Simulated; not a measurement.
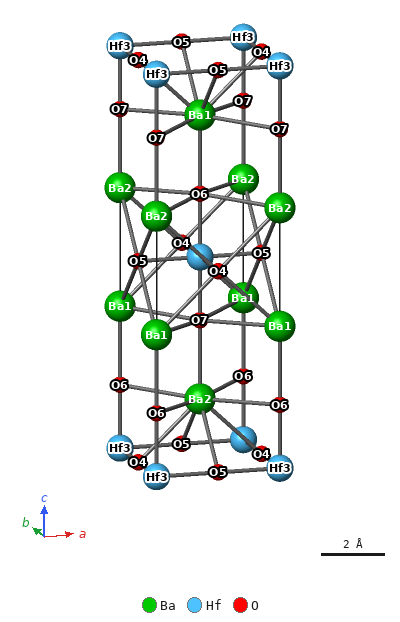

Fig. 1: The input geometry (ball-and-stick view of the cell 2 times as large as that of the calculation, set on its symmetry axes, seen slightly off an axis; atoms are numbered from 1 in the order of the input). An atom can appear more than once, as a periodic image.

## Run report: Ba2HfO4, geometry relaxation (part 1 of 2)

The run: geometry relaxation of Ba2HfO4 (I4/mmm, 7 atoms in the cell). Method and program: DFT, r2SCAN+rVV10, plane waves, PAW, no spin polarisation.

The structure derives from a Materials Project entry. The geometry comes from this level: PBEsol. Figures and captions count atoms from 1; the log counts them from 0 in places.

The program's output:
```
basis.fft_grid_basis auto: the FFT boxes are laid along the combinations [[1, 0, 1], [0, 1, 1], [0, 0, 1]] of the cell's own vectors, 4.147, 4.147 and 7.284 Å long. The dense box has 36×36×60 points. Along the cell's own vectors, as sized, it would have 60×60×60, 2.78 times as many. Of the 16 symmetry operations that the crystal satisfies within crystal.symmetry.tolerance (time reversal apart; of a slab, those that keep its plane) the dense box along the cell's own vectors carries 16, and the one as laid loses 12 of those. basis.fft_grid_basis: typed keeps the cell's own vectors: state it where this run's energies or levels are differenced outside the engine with another run's, or held beside a run that keeps those vectors.
Engine: dft, x86_64-unknown-linux-gnu
Pseudopotentials: kind: paw
Pseudopotential: Ba, paw, valence charge 10, recommended cutoff 500 eV (meta_gga), Ba.paw
Pseudopotential: Hf, paw, valence charge 26, recommended cutoff 500 eV (meta_gga), Hf.paw
Pseudopotential: O, paw, valence charge 6, recommended cutoff 500 eV (meta_gga), O.paw
Functional definition: r2SCAN+rVV10
  parameter k0 = 0.174
  parameter k1 = 0.065
  parameter a1 = 4.9479
  exchange = r2scan_x(k0 = k0, k1 = k1, a1 = a1)
  correlation = r2scan_c + rvv10(11.95, 0.0093)
Crystal: 7 atoms, lattice volume = 114.649 Å³
Basis set: ecut = 500 eV, 2921 PW (Γ), FFT grids on a1+a3, a2+a3, a3, exchange–correlation on 144×144×240 points (64 copies of the dense FFT grid, shifted against one another)
Bands: 42, of which v1, the nominal top of the filled ones, is band 35 counted from 1 (34 counted from 0)
Symmetry: 16 space group operations
Space group: I4/mmm (ITA 139), of the structure as read, at distance tolerance 4.9e-5 Å
k-points: 59 of 512
Non-local potential: Ba, projectors of the file, l = 0: 3, l = 1: 2, l = 2: 2, l = 3: 2
Non-local potential: Hf, projectors of the file, l = 0: 3, l = 1: 2, l = 2: 2, l = 3: 3
Non-local potential: O, projectors of the file, l = 0: 2, l = 1: 2, l = 2: 1
PAW form: soft (Blöchl's): semilocal exchange-correlation on the pseudo side does not see the compensation charge
rVV10 density: all electrons in the spheres
PAW frozen core: Ba, regenerated for the run's functional (the file was generated under x = pbe(κ = 0.804, μ = 0.2195149727645171), c = pbe(β = 0.06672455060314922))
PAW frozen core: Hf, regenerated for the run's functional (the file was generated under x = pbe(κ = 0.804, μ = 0.2195149727645171), c = pbe(β = 0.06672455060314922))
PAW frozen core: O, regenerated for the run's functional (the file was generated under x = pbe(κ = 0.804, μ = 0.2195149727645171), c = pbe(β = 0.06672455060314922))
PAW one-centre angular grid: Ba, 302 points (default); XC on 160 Gauss nodes
PAW one-centre angular grid: Hf, 974 points (default); XC on 160 Gauss nodes
PAW one-centre angular grid: O, 302 points (default); XC on 160 Gauss nodes
Initial density: superposition of atomic densities (neutral atoms: chi_scale 0, normalization atom), corrected by the library's trained network
Initial wavefunctions: pseudopotential atomic-orbital guess
Functional: x = r2scan, c = r2scan + rvv10(b = 11.95, C = 0.0093); τ floored in thin density (d = 2e-4 eV/Å³)
SCF iter   1: F=—  HF=-29941.531442 eV  |F-HF|=—  |Δ(HF+E_count)|=         —  Δρ=8.04e-3  dr2=8.75e-2  dr2_τ=2.77e-1  ethr=1.77e-3  ⟨swp⟩=8.5  Hψ=10825  notcnv=0
preconditioner: auto → Resta (q_TF=auto, 2.513 Å⁻¹)  ε∞=4.2  [insulator: Δε(μ)=4.001 eV  Ē_g=15.299 eV  σ=0.030 eV  W_gap=1.00  n_scr=32 (ndim 8)  ℏωp=27.3 eV  f_vac=0.031  D(μ)=0.00/eV (n_scr^D=0)  ε∞_Penn≈4.2]
SCF iter   2: F=—  HF=-29941.740028 eV  |F-HF|=—  |Δ(HF+E_count)|=   2.09e-1  Δρ=4.26e-3  dr2=1.60e-2  dr2_τ=2.55e-3  ethr=1.25e-4  ⟨swp⟩=3.0  Hψ=5575  notcnv=0  defer=127
SCF iter   3: F=—  HF=-29941.736571 eV  |F-HF|=—  |Δ(HF+E_count)|=   3.46e-3  Δρ=2.35e-3  dr2=3.46e-3  dr2_τ=5.15e-4  ethr=2.29e-5  ⟨swp⟩=2.0  Hψ=3961  notcnv=0  defer=68
automatic band count: iteration 3 solves 41 bands in place of 42: the levels show a gap, and the empty bands left out lie too high to hold charge; the band table lists the bands solved (type scf.n_extra_bands for more)
SCF iter   4: F=—  HF=-29941.735635 eV  |F-HF|=—  |Δ(HF+E_count)|=   9.36e-4  Δρ=5.47e-4  dr2=3.93e-4  dr2_τ=9.32e-5  ethr=4.94e-6  ⟨swp⟩=2.0  Hψ=4596  notcnv=0  defer=68
SCF iter   5: F=—  HF=-29941.735578 eV  |F-HF|=—  |Δ(HF+E_count)|=   5.72e-5  Δρ=2.33e-4  dr2=3.24e-5  dr2_τ=6.99e-6  ethr=5.61e-7  ⟨swp⟩=2.0  Hψ=4057  notcnv=0  defer=68
SCF iter   6: F=—  HF=-29941.735490 eV  |F-HF|=—  |Δ(HF+E_count)|=   8.80e-5  Δρ=9.93e-5  dr2=9.48e-6  dr2_τ=1.35e-6  ethr=4.63e-8  ⟨swp⟩=2.0  Hψ=4182  notcnv=0  defer=68
SCF iter   7: F=—  HF=-29941.735489 eV  |F-HF|=—  |Δ(HF+E_count)|=   8.40e-7  Δρ=2.41e-5  dr2=4.73e-7  dr2_τ=7.07e-8  ethr=1.35e-8  ⟨swp⟩=2.0  Hψ=3944  notcnv=0  defer=68
SCF iter   8: F=—  HF=-29941.735489 eV  |F-HF|=—  |Δ(HF+E_count)|=   2.23e-7  Δρ=1.18e-5  dr2=1.64e-7  dr2_τ=1.50e-8  ethr=1.43e-10  ⟨swp⟩=5.0  Hψ=10572  notcnv=0
SCF iter   9: F=-29941.735489 eV  HF=-29941.735489 eV  |F-HF|=4.44e-9  |Δ(HF+E_count)|=   2.73e-8  Δρ=2.31e-6  dr2=5.81e-9  dr2_τ=2.97e-10  ethr=1.43e-10  ⟨swp⟩=4.0  Hψ=8215  notcnv=0
SCF 1 converged in 9 iterations: F = -29941.735489 eV  dr2 = 5.81e-9
  greatest PAW one-centre occupation: 0.999 electrons in one spin orbital (limit 2), on the Hf atom at site 2 (counted from 0), in its partial waves of l = 3
relax step   1: F+E_penalty+E_count = -29941.73548900 eV  Δ(F+E_penalty+E_count) = +0.000e0 eV  max|allowed force component| = 8.071e-2 eV/Å  Δτ_max = 0.0000 Å  P = +1.126 GPa  Ω = 114.649 Å³  (9 SCF iters, dr2 threshold 1.00e-7 eV, accepted)
Crystal: 7 atoms, lattice volume = 118.331 Å³
Basis set: ecut = 500 eV, 2985 PW (Γ), FFT grids on a1+a3, a2+a3, a3, exchange–correlation on 144×144×240 points (64 copies of the dense FFT grid, shifted against one another)
rVV10 density: all electrons in the spheres
Initial density: handed on by an earlier stage of this run
Initial wavefunctions: those handed on with the density
iter 1 solved again at ethr=2.16e-4 eV; its pass at ethr=3.10e-3 eV (dr2=1.51e-1 eV) is discarded
SCF iter   1: F=—  HF=-29941.424202 eV  |F-HF|=—  |Δ(HF+E_count)|=         —  Δρ=9.17e-3  dr2=1.56e-1  dr2_τ=3.62e-1  ethr=2.16e-4  ⟨swp⟩=1.4  Hψ=12008  notcnv=0
automatic band count: iteration 1 solves 41 bands in place of 42: the levels show a gap, and the empty bands left out lie too high to hold charge; the band table lists the bands solved (type scf.n_extra_bands for more)
preconditioner: auto → Resta (q_TF=auto, 2.500 Å⁻¹)  ε∞=4.4  [insulator: Δε(μ)=3.022 eV  Ē_g=14.669 eV  σ=0.030 eV  W_gap=1.00  n_scr=32 (ndim 8)  ℏωp=26.9 eV  f_vac=0.029  D(μ)=0.00/eV (n_scr^D=0)  ε∞_Penn≈4.4]
SCF iter   2: F=—  HF=-29941.602432 eV  |F-HF|=—  |Δ(HF+E_count)|=   1.78e-1  Δρ=4.26e-3  dr2=2.98e-2  dr2_τ=2.22e-3  ethr=2.16e-4  ⟨swp⟩=3.1  Hψ=4881  notcnv=0
SCF iter   3: F=—  HF=-29941.596918 eV  |F-HF|=—  |Δ(HF+E_count)|=   5.51e-3  Δρ=2.20e-3  dr2=7.57e-3  dr2_τ=1.14e-3  ethr=4.26e-5  ⟨swp⟩=3.1  Hψ=4774  notcnv=0  defer=25
SCF iter   4: F=—  HF=-29941.595851 eV  |F-HF|=—  |Δ(HF+E_count)|=   1.07e-3  Δρ=6.02e-4  dr2=6.81e-4  dr2_τ=2.27e-5  ethr=1.08e-5  ⟨swp⟩=2.1  Hψ=3957  notcnv=0  defer=25
SCF iter   5: F=—  HF=-29941.595784 eV  |F-HF|=—  |Δ(HF+E_count)|=   6.62e-5  Δρ=2.77e-4  dr2=7.54e-5  dr2_τ=1.15e-5  ethr=9.74e-7  ⟨swp⟩=2.0  Hψ=4377  notcnv=0  defer=28
SCF iter   6: F=—  HF=-29941.595771 eV  |F-HF|=—  |Δ(HF+E_count)|=   1.31e-5  Δρ=1.28e-4  dr2=1.71e-5  dr2_τ=1.50e-6  ethr=1.08e-7  ⟨swp⟩=2.0  Hψ=4533  notcnv=0  defer=28
SCF iter   7: F=—  HF=-29941.595767 eV  |F-HF|=—  |Δ(HF+E_count)|=   4.25e-6  Δρ=4.07e-5  dr2=1.42e-6  dr2_τ=1.05e-7  ethr=2.44e-8  ⟨swp⟩=2.0  Hψ=4423  notcnv=0  defer=28
SCF iter   8: F=-29941.595768 eV  HF=-29941.595768 eV  |F-HF|=1.37e-7  |Δ(HF+E_count)|=   1.01e-6  Δρ=1.34e-5  dr2=1.58e-7  dr2_τ=3.25e-8  ethr=1.00e-9  ⟨swp⟩=5.0  Hψ=10156  notcnv=0
SCF 2 converged in 8 iterations: F = -29941.595768 eV  dr2 = 1.58e-7
relax step   2: F+E_penalty+E_count = -29941.59576804 eV  Δ(F+E_penalty+E_count) = +1.397e-1 eV  max|allowed force component| = 1.083e0 eV/Å  Δτ_max = 0.0930 Å  P = -2.269 GPa  Ω = 118.331 Å³  energy of the carried Pulay correction = -8.702e-4 eV  (8 SCF iters, dr2 threshold 7.00e-7 eV, rejected (line search))
Crystal: 7 atoms, lattice volume = 115.605 Å³
Basis set: ecut = 500 eV, 2961 PW (Γ), FFT grids on a1+a3, a2+a3, a3, exchange–correlation on 144×144×240 points (64 copies of the dense FFT grid, shifted against one another)
rVV10 density: all electrons in the spheres
iter 1 solved again at ethr=1.52e-4 eV; its pass at ethr=3.10e-3 eV (dr2=1.06e-1 eV) is discarded
SCF iter   1: F=—  HF=-29941.759751 eV  |F-HF|=—  |Δ(HF+E_count)|=         —  Δρ=7.87e-3  dr2=1.14e-1  dr2_τ=2.66e-1  ethr=1.52e-4  ⟨swp⟩=1.2  Hψ=12158  notcnv=0
automatic band count: iteration 1 solves 40 bands in place of 42: the levels show a gap, and the empty bands left out lie too high to hold charge; the band table lists the bands solved (type scf.n_extra_bands for more)
preconditioner: auto → Resta (q_TF=auto, 2.509 Å⁻¹)  ε∞=4.4  [insulator: Δε(μ)=3.748 eV  Ē_g=14.704 eV  σ=0.030 eV  W_gap=1.00  n_scr=32 (ndim 8)  ℏωp=27.2 eV  f_vac=0.034  D(μ)=0.00/eV (n_scr^D=0)  ε∞_Penn≈4.4]
SCF iter   2: F=—  HF=-29941.745493 eV  |F-HF|=—  |Δ(HF+E_count)|=   1.43e-2  Δρ=3.60e-3  dr2=2.08e-2  dr2_τ=1.56e-3  ethr=1.52e-4  ⟨swp⟩=3.2  Hψ=4659  notcnv=0
SCF iter   3: F=—  HF=-29941.741127 eV  |F-HF|=—  |Δ(HF+E_count)|=   4.37e-3  Δρ=1.65e-3  dr2=4.42e-3  dr2_τ=6.26e-4  ethr=2.97e-5  ⟨swp⟩=3.0  Hψ=4393  notcnv=0  defer=1
SCF iter   4: F=—  HF=-29941.740514 eV  |F-HF|=—  |Δ(HF+E_count)|=   6.13e-4  Δρ=4.56e-4  dr2=3.36e-4  dr2_τ=1.31e-5  ethr=6.32e-6  ⟨swp⟩=2.0  Hψ=4011  notcnv=0  defer=1
SCF iter   5: F=—  HF=-29941.740540 eV  |F-HF|=—  |Δ(HF+E_count)|=   2.61e-5  Δρ=1.86e-4  dr2=3.38e-5  dr2_τ=6.52e-6  ethr=4.80e-7  ⟨swp⟩=2.0  Hψ=4187  notcnv=0  defer=1
SCF iter   6: F=—  HF=-29941.740511 eV  |F-HF|=—  |Δ(HF+E_count)|=   2.93e-5  Δρ=7.48e-5  dr2=4.80e-6  dr2_τ=4.21e-7  ethr=4.82e-8  ⟨swp⟩=2.0  Hψ=4411  notcnv=0  defer=1
SCF iter   7: F=—  HF=-29941.740415 eV  |F-HF|=—  |Δ(HF+E_count)|=   9.58e-5  Δρ=2.71e-5  dr2=6.40e-7  dr2_τ=5.07e-8  ethr=6.86e-9  ⟨swp⟩=2.0  Hψ=4421  notcnv=0  defer=1
SCF iter   8: F=—  HF=-29941.740415 eV  |F-HF|=—  |Δ(HF+E_count)|=   2.55e-7  Δρ=4.20e-6  dr2=2.28e-8  dr2_τ=2.90e-9  ethr=9.15e-10  ⟨swp⟩=2.0  Hψ=3830  notcnv=0  defer=1
SCF iter   9: F=—  HF=-29941.740415 eV  |F-HF|=—  |Δ(HF+E_count)|=   3.83e-9  Δρ=8.44e-7  dr2=6.62e-10  dr2_τ=4.62e-11  ethr=3.26e-11  ⟨swp⟩=2.0  Hψ=4229  notcnv=0  defer=1
SCF iter  10: F=—  HF=-29941.740415 eV  |F-HF|=—  |Δ(HF+E_count)|=  2.58e-10  Δρ=9.95e-7  dr2=8.41e-10  dr2_τ=1.22e-10  ethr=1.00e-12  ⟨swp⟩=5.0  Hψ=10831  notcnv=0
SCF iter  11: F=-29941.740415 eV  HF=-29941.740415 eV  |F-HF|=7.28e-12  |Δ(HF+E_count)|=  2.66e-10  Δρ=1.31e-7  dr2=1.55e-11  dr2_τ=2.95e-12  ethr=1.00e-12  ⟨swp⟩=3.0  Hψ=10760  notcnv=0
SCF 3 converged in 11 iterations: F = -29941.740415 eV  dr2 = 1.55e-11
relax step   3: F+E_penalty+E_count = -29941.74041538 eV  Δ(F+E_penalty+E_count) = -4.926e-3 eV  max|allowed force component| = 6.535e-2 eV/Å  Δτ_max = 0.0106 Å  P = +0.040 GPa  Ω = 115.605 Å³  energy of the carried Pulay correction = -2.286e-4 eV  (11 SCF iters, accepted)
Crystal: 7 atoms, lattice volume = 115.648 Å³
rVV10 density: all electrons in the spheres
iter 1 solved again at ethr=3.83e-8 eV; its pass at ethr=3.10e-3 eV (dr2=2.68e-5 eV) is discarded
SCF iter   1: F=—  HF=-29941.740673 eV  |F-HF|=—  |Δ(HF+E_count)|=         —  Δρ=1.26e-4  dr2=2.63e-5  dr2_τ=1.07e-4  ethr=3.83e-8  ⟨swp⟩=2.5  Hψ=11296  notcnv=0
automatic band count: iteration 1 solves 41 bands in place of 42: the levels show a gap, and the empty bands left out lie too high to hold charge; the band table lists the bands solved (type scf.n_extra_bands for more)
preconditioner: auto → Resta (q_TF=auto, 2.509 Å⁻¹)  ε∞=4.3  [insulator: Δε(μ)=3.750 eV  Ē_g=14.900 eV  σ=0.030 eV  W_gap=1.00  n_scr=32 (ndim 8)  ℏωp=27.2 eV  f_vac=0.033  D(μ)=0.00/eV (n_scr^D=0)  ε∞_Penn≈4.3]
SCF iter   2: F=—  HF=-29941.740717 eV  |F-HF|=—  |Δ(HF+E_count)|=   4.40e-5  Δρ=6.17e-5  dr2=6.15e-6  dr2_τ=4.41e-7  ethr=3.76e-8  ⟨swp⟩=2.0  Hψ=4248  notcnv=0
SCF iter   3: F=—  HF=-29941.740716 eV  |F-HF|=—  |Δ(HF+E_count)|=   9.76e-7  Δρ=3.11e-5  dr2=1.31e-6  dr2_τ=2.06e-7  ethr=8.78e-9  ⟨swp⟩=2.0  Hψ=3841  notcnv=0
SCF iter   4: F=-29941.740716 eV  HF=-29941.740716 eV  |F-HF|=1.42e-8  |Δ(HF+E_count)|=   1.24e-7  Δρ=7.32e-6  dr2=4.91e-8  dr2_τ=3.69e-9  ethr=3.81e-10  ⟨swp⟩=3.4  Hψ=10742  notcnv=0
SCF 4 converged in 4 iterations: F = -29941.740716 eV  dr2 = 4.91e-8
relax step   4: F+E_penalty+E_count = -29941.74071615 eV  Δ(F+E_penalty+E_count) = -3.008e-4 eV  max|allowed force component| = 4.851e-2 eV/Å  Δτ_max = 0.0014 Å  P = +0.013 GPa  Ω = 115.648 Å³  energy of the carried Pulay correction = -2.389e-4 eV  (4 SCF iters, dr2 threshold 2.67e-7 eV, accepted)
Crystal: 7 atoms, lattice volume = 115.770 Å³
rVV10 density: all electrons in the spheres
iter 1 solved again at ethr=4.45e-7 eV; its pass at ethr=3.10e-3 eV (dr2=3.11e-4 eV) is discarded
SCF iter   1: F=—  HF=-29941.740774 eV  |F-HF|=—  |Δ(HF+E_count)|=         —  Δρ=5.25e-4  dr2=3.06e-4  dr2_τ=2.65e-3  ethr=4.45e-7  ⟨swp⟩=2.1  Hψ=11196  notcnv=0
automatic band count: iteration 1 solves 41 bands in place of 42: the levels show a gap, and the empty bands left out lie too high to hold charge; the band table lists the bands solved (type scf.n_extra_bands for more)
preconditioner: auto → Resta (q_TF=auto, 2.509 Å⁻¹)  ε∞=4.3  [insulator: Δε(μ)=3.761 eV  Ē_g=14.898 eV  σ=0.030 eV  W_gap=1.00  n_scr=32 (ndim 8)  ℏωp=27.2 eV  f_vac=0.034  D(μ)=0.00/eV (n_scr^D=0)  ε∞_Penn≈4.3]
SCF iter   2: F=—  HF=-29941.741290 eV  |F-HF|=—  |Δ(HF+E_count)|=   5.16e-4  Δρ=2.51e-4  dr2=8.09e-5  dr2_τ=5.52e-6  ethr=4.37e-7  ⟨swp⟩=2.0  Hψ=4327  notcnv=0
SCF iter   3: F=—  HF=-29941.741188 eV  |F-HF|=—  |Δ(HF+E_count)|=   1.02e-4  Δρ=1.13e-4  dr2=1.41e-5  dr2_τ=2.54e-6  ethr=1.16e-7  ⟨swp⟩=2.1  Hψ=3817  notcnv=0
SCF iter   4: F=—  HF=-29941.741188 eV  |F-HF|=—  |Δ(HF+E_count)|=   9.18e-7  Δρ=2.94e-5  dr2=7.45e-7  dr2_τ=7.50e-8  ethr=2.01e-8  ⟨swp⟩=2.0  Hψ=4066  notcnv=0
SCF iter   5: F=—  HF=-29941.741188 eV  |F-HF|=—  |Δ(HF+E_count)|=   4.18e-7  Δρ=1.45e-5  dr2=1.79e-7  dr2_τ=2.44e-8  ethr=2.10e-10  ⟨swp⟩=4.9  Hψ=9892  notcnv=0
SCF iter   6: F=-29941.741188 eV  HF=-29941.741188 eV  |F-HF|=5.76e-8  |Δ(HF+E_count)|=   4.24e-8  Δρ=8.28e-6  dr2=6.40e-8  dr2_τ=1.17e-8  ethr=2.10e-10  ⟨swp⟩=4.2  Hψ=8659  notcnv=0
SCF 5 converged in 6 iterations: F = -29941.741188 eV  dr2 = 6.40e-8
relax step   5: F+E_penalty+E_count = -29941.74118797 eV  Δ(F+E_penalty+E_count) = -4.718e-4 eV  max|allowed force component| = 1.149e-2 eV/Å  Δτ_max = 0.0053 Å  P = -0.008 GPa  Ω = 115.770 Å³  energy of the carried Pulay correction = -2.678e-4 eV  (6 SCF iters, dr2 threshold 1.47e-7 eV, accepted)
Crystal: 7 atoms, lattice volume = 115.756 Å³
rVV10 density: all electrons in the spheres
iter 1 solved again at ethr=6.50e-9 eV; its pass at ethr=3.10e-3 eV (dr2=4.55e-6 eV) is discarded
```

Timing: the r2SCAN+rVV10 relaxation behind this (7 atoms in its input) needed 3 min (wall time) on 4 threads of AMD EPYC (Zen 3), with a peak memory of 1 GiB. Launch command: `dft run input.yaml --threads 4 --pin off --max-ram 4608MiB --backend cpu --events-out ev --progress --plain --runs-dir out`. The host was shared, and the program was a development build.
